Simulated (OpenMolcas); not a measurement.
# Multiconfigurational calculation, with input and output: Co⁴⁺

- system: Co⁴⁺, among 4 point charges of −1.2 e at 1.73 Å, tetrahedron (Td), whose field is part of the energies.
- method: state-averaged SS-CASPT2, IPEA shift 0.25, imaginary shift 0.1 hartree, closed shells 3s 3p correlated, active space 5 electrons in the shell 3d, basis ANO-RCC-VDZP, DKH2 scalar Hamiltonian, spin-orbit coupling by RASSI with atomic mean-field integrals (OpenMolcas)

Input:
```
&GATEWAY
Coord
1

Co 0.0 0.0 0.0
Basis=ANO-RCC-VDZP
Group=NoSym
NoMove
AngMom=0.0 0.0 0.0
AMFI
XField
4 Angstrom 0
0.998816 0.998816 0.998816 -1.200000
0.998816 -0.998816 -0.998816 -1.200000
-0.998816 0.998816 -0.998816 -1.200000
-0.998816 -0.998816 0.998816 -1.200000
&SEWARD
&RASSCF
FileOrb=start.orb
Symmetry=1
Spin=6
nActEl=5 0 0
Inactive=9
Ras2=5
CIRoot=1 1 1
SDav=1
CIMx=300
Iter=120 100
PrWF=0.3
OrbListing=Nothing
MaxOrb=0
>>> COPY $Project.JobIph JOB001
&RASSCF
FileOrb=start.orb
Symmetry=1
Spin=4
nActEl=5 0 0
Inactive=9
Ras2=5
CIRoot=24 24 1
SDav=24
CIMx=300
Iter=120 100
PrWF=0.3
OrbListing=Nothing
MaxOrb=0
>>> COPY $Project.JobIph JOB002
&RASSCF
FileOrb=start.orb
Symmetry=1
Spin=2
nActEl=5 0 0
Inactive=9
Ras2=5
CIRoot=75 75 1
SDav=75
CIMx=300
Iter=120 100
PrWF=0.3
OrbListing=Nothing
MaxOrb=0
>>> COPY $Project.JobIph JOB003
&RASSI
NrOfJobIphs=3 1 24 75
1
1 2 3 4 5 6 7 8 9 10 11 12 13 14 15 16 17 18 19 20 21 22 23 24
1 2 3 4 5 6 7 8 9 10 11 12 13 14 15 16 17 18 19 20 21 22 23 24 25 26 27
28 29 30 31 32 33 34 35 36 37 38 39 40 41 42 43 44 45 46 47 48 49 50 51
52 53 54 55 56 57 58 59 60 61 62 63 64 65 66 67 68 69 70 71 72 73 74 75
IphNames
JOB001
JOB002
JOB003
EJob
SpinOrbit
DIPRint=1.0
SOCoupling=1000.0
Subsets=2
Property=9
'ANGMOM' 1 'ANGMOM' 2 'ANGMOM' 3 'MLTPL  1' 1 'MLTPL  1' 2 'MLTPL  1' 3
'AMFI' 1 'AMFI' 2 'AMFI' 3
SOProperty=3
'ANGMOM' 1 'ANGMOM' 2 'ANGMOM' 3
>>> COPY JOB001 $Project.JobIph
&CASPT2
Multistate=1 1
Frozen=5
IPEA=0.25
Imaginary=0.1
MaxIter=60
WThr=0.0 0.3 0.05
PrWF=0.5
NoMix
>>> COPY JOB002 $Project.JobIph
&CASPT2
Multistate=24 1 2 3 4 5 6 7 8 9 10 11 12 13 14 15 16 17 18 19 20 21 22
23 24
NoMult
Frozen=5
IPEA=0.25
Imaginary=0.1
MaxIter=60
WThr=0.0 0.3 0.05
PrWF=0.5
NoMix
>>> COPY JOB003 $Project.JobIph
&CASPT2
Multistate=75 1 2 3 4 5 6 7 8 9 10 11 12 13 14 15 16 17 18 19 20 21 22
23 24 25 26 27 28 29 30 31 32 33 34 35 36 37 38 39 40 41 42 43 44 45 46
47 48 49 50 51 52 53 54 55 56 57 58 59 60 61 62 63 64 65 66 67 68 69 70
71 72 73 74 75
NoMult
Frozen=5
IPEA=0.25
Imaginary=0.1
MaxIter=60
WThr=0.0 0.3 0.05
PrWF=0.5
NoMix
```

The file start.orb holds starting orbitals from an earlier step. A driver script formed the levels outside the program, from RASSI's spin-orbit matrix and the CASPT2 energies (for multi-state variants, the effective Hamiltonian), averaged over the components of each term or state. The log and the time are those of the CASPT2 step.

Hardware: 1 thread of AMD EPYC (Zen 4), 16 GiB of memory available, shared host.

Launched with:
```bash
OMP_NUM_THREADS=1 MOLCAS_MEM=1689 MOLCAS_PROJECT=a pymolcas a.inp > a.log  # once for each step of the input, in one work folder
```

Log (extracts):
```
--- CASPT2 ---
Orbital specifications:
      -----------------------

      Symmetry species                           1
                                                 a
      Frozen orbitals                            5
      Inactive orbitals                          4
      Active orbitals                            5
      Secondary orbitals                        20
      Deleted orbitals                           0
      Number of basis functions                 34
Type of calculation                        SS-CASPT2
      Fock operator                              state-specific
      IPEA shift                                 0.25
      Real shift                                 0.00
      Imaginary shift                            0.10
      The input orbitals will be transformed to quasi-canonical
Reference energy:       -1393.9090124649
      E2 (Non-variational):      -0.2483950856
      Shift correction:          -0.0000459642
      E2 (Variational):          -0.2484410498
      Total energy:           -1394.1574535148
      Residual norm:              0.0000007932
      Reference weight:           0.96894
      Contributions to the CASPT2 correlation energy
      Active & Virtual Only:         -0.0452598366
      One Inactive Excited:          -0.1311604408
      Two Inactive Excited:          -0.0719748083
::    CASPT2 Root  1     Total energy:  -1394.15745351
--- CASPT2 ---
Orbital specifications:
      -----------------------

      Symmetry species                           1
                                                 a
      Frozen orbitals                            5
      Inactive orbitals                          4
      Active orbitals                            5
      Secondary orbitals                        20
      Deleted orbitals                           0
      Number of basis functions                 34
Type of calculation                        SS-CASPT2
      Fock operator                              state-specific
      IPEA shift                                 0.25
      Real shift                                 0.00
      Imaginary shift                            0.10
      The input orbitals will be transformed to quasi-canonical
Reference energy:       -1393.7173636738
      E2 (Non-variational):      -0.2585859213
      Shift correction:          -0.0000519962
      E2 (Variational):          -0.2586379175
      Total energy:           -1393.9760015913
      Residual norm:              0.0000003257
      Reference weight:           0.96695
      Contributions to the CASPT2 correlation energy
      Active & Virtual Only:         -0.0478421904
      One Inactive Excited:          -0.1396977755
      Two Inactive Excited:          -0.0710459553
Reference energy:       -1393.7173636738
      E2 (Non-variational):      -0.2585885922
      Shift correction:          -0.0000519937
      E2 (Variational):          -0.2586405859
      Total energy:           -1393.9760042597
      Residual norm:              0.0000003258
      Reference weight:           0.96695
      Contributions to the CASPT2 correlation energy
      Active & Virtual Only:         -0.0478464296
      One Inactive Excited:          -0.1396938716
      Two Inactive Excited:          -0.0710482910
::    CASPT2 Root  1     Total energy:  -1393.97600159
::    CASPT2 Root  2     Total energy:  -1393.97600426
::    CASPT2 Root  3     Total energy:  -1393.97600889
::    CASPT2 Root  4     Total energy:  -1393.97489852
::    CASPT2 Root  5     Total energy:  -1393.97507411
::    CASPT2 Root  6     Total energy:  -1393.97520710
::    CASPT2 Root  7     Total energy:  -1393.97496673
::    CASPT2 Root  8     Total energy:  -1393.97501216
::    CASPT2 Root  9     Total energy:  -1393.97503368
::    CASPT2 Root 10     Total energy:  -1393.95701249
::    CASPT2 Root 11     Total energy:  -1393.95685226
::    CASPT2 Root 12     Total energy:  -1393.95703727
::    CASPT2 Root 13     Total energy:  -1393.93953551
::    CASPT2 Root 14     Total energy:  -1393.93947765
::    CASPT2 Root 15     Total energy:  -1393.93935965
::    CASPT2 Root 16     Total energy:  -1393.93944036
::    CASPT2 Root 17     Total energy:  -1393.93939512
::    CASPT2 Root 18     Total energy:  -1393.86169647
::    CASPT2 Root 19     Total energy:  -1393.86048013
::    CASPT2 Root 20     Total energy:  -1393.86044061
::    CASPT2 Root 21     Total energy:  -1393.86035453
::    CASPT2 Root 22     Total energy:  -1393.86007814
::    CASPT2 Root 23     Total energy:  -1393.86006664
::    CASPT2 Root 24     Total energy:  -1393.85972848
--- CASPT2 ---
Orbital specifications:
      -----------------------

      Symmetry species                           1
                                                 a
      Frozen orbitals                            5
      Inactive orbitals                          4
      Active orbitals                            5
      Secondary orbitals                        20
      Deleted orbitals                           0
      Number of basis functions                 34
Type of calculation                        SS-CASPT2
      Fock operator                              state-specific
      IPEA shift                                 0.25
      Real shift                                 0.00
      Imaginary shift                            0.10
      The input orbitals will be transformed to quasi-canonical
Reference energy:       -1393.6357775463
      E2 (Non-variational):      -0.2559822975
      Shift correction:          -0.0000501270
      E2 (Variational):          -0.2560324245
      Total energy:           -1393.8918099708
      Residual norm:              0.0000001659
      Reference weight:           0.96762
      Contributions to the CASPT2 correlation energy
      Active & Virtual Only:         -0.0448464062
      One Inactive Excited:          -0.1479321196
      Two Inactive Excited:          -0.0632037717
Reference energy:       -1393.6357775463
      E2 (Non-variational):      -0.2559938364
      Shift correction:          -0.0000501453
      E2 (Variational):          -0.2560439817
      Total energy:           -1393.8918215280
      Residual norm:              0.0000001656
      Reference weight:           0.96761
      Contributions to the CASPT2 correlation energy
      Active & Virtual Only:         -0.0448551608
      One Inactive Excited:          -0.1479358674
      Two Inactive Excited:          -0.0632028081
::    CASPT2 Root  1     Total energy:  -1393.89180997
::    CASPT2 Root  2     Total energy:  -1393.89182153
::    CASPT2 Root  3     Total energy:  -1393.89186578
::    CASPT2 Root  4     Total energy:  -1393.89175210
::    CASPT2 Root  5     Total energy:  -1393.89175000
::    CASPT2 Root  6     Total energy:  -1393.89174325
::    CASPT2 Root  7     Total energy:  -1393.89134704
::    CASPT2 Root  8     Total energy:  -1393.89107924
::    CASPT2 Root  9     Total energy:  -1393.89116070
::    CASPT2 Root 10     Total energy:  -1393.89110459
::    CASPT2 Root 11     Total energy:  -1393.89134550
::    CASPT2 Root 12     Total energy:  -1393.89096865
::    CASPT2 Root 13     Total energy:  -1393.89086891
::    CASPT2 Root 14     Total energy:  -1393.87597990
::    CASPT2 Root 15     Total energy:  -1393.87575512
::    CASPT2 Root 16     Total energy:  -1393.87574967
::    CASPT2 Root 17     Total energy:  -1393.87582771
::    CASPT2 Root 18     Total energy:  -1393.87582786
::    CASPT2 Root 19     Total energy:  -1393.86816889
::    CASPT2 Root 20     Total energy:  -1393.86802376
::    CASPT2 Root 21     Total energy:  -1393.86793210
::    CASPT2 Root 22     Total energy:  -1393.86804907
::    CASPT2 Root 23     Total energy:  -1393.86441406
::    CASPT2 Root 24     Total energy:  -1393.86458555
::    CASPT2 Root 25     Total energy:  -1393.86442549
::    CASPT2 Root 26     Total energy:  -1393.84007434
::    CASPT2 Root 27     Total energy:  -1393.83997496
::    CASPT2 Root 28     Total energy:  -1393.83997556
::    CASPT2 Root 29     Total energy:  -1393.83970823
::    CASPT2 Root 30     Total energy:  -1393.83974743
```

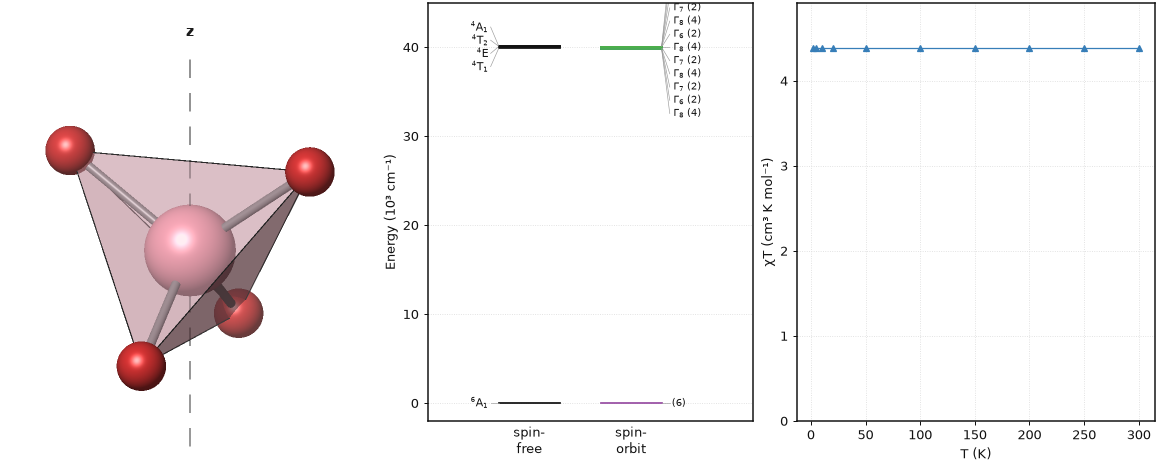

Fig. 1: Co⁴⁺ (3d⁵) among 4 point charges of −1.2 e at 1.73 Å, arranged as: tetrahedron (Td), with its levels and susceptibility. Labels give the representation in O, Td, D4 or D3 as the site allows (double group for half-integer spin) where it could be assigned and, in brackets, the degeneracy; spin-free states, where drawn, share the zero of the spin-orbit levels. Powder susceptibility by Van Vleck's formula. The ground level is 6-fold degenerate, 100 % from states of spin multiplicity 6. The next level lies at 39,800 cm⁻¹ (Γ₈). The lowest spin-free state is ⁶A₁, from the free-ion S term. A ligand-field fit to the spin-free states gives |10Dq| = 1,030 cm⁻¹, B = 1,750 and C = 4,500 cm⁻¹ (rms misfit 10 cm⁻¹). χT is 4.38 cm³ K mol⁻¹ at 2 K and 4.38 at 300 K, an effective moment of 5.92 μB.

Results in brief:

| quantity | value |
| --- | --- |
| outcome | converged |
| energy of the lowest spin-free term | −1394.15745 hartree |
| energy of the lowest spin-orbit level | −1394.15771 hartree |
| CASPT2 correlation energy | −0.2484 hartree |
| largest spread among components of a term | 83.8 cm⁻¹ |
| lowest reference weight | 0.959 |
| wall time | 9.7 s |
| peak memory | 0.35 GiB |

Notes:

The components of ²E, which symmetry makes degenerate, are split by 84 cm⁻¹ in CASPT2, and those of 6 more by over 50 cm⁻¹. This is an artefact; the levels of such states rest on averages and are uncertain by about as much. Limits: point charges lack covalency, field too small at true ligand charges.
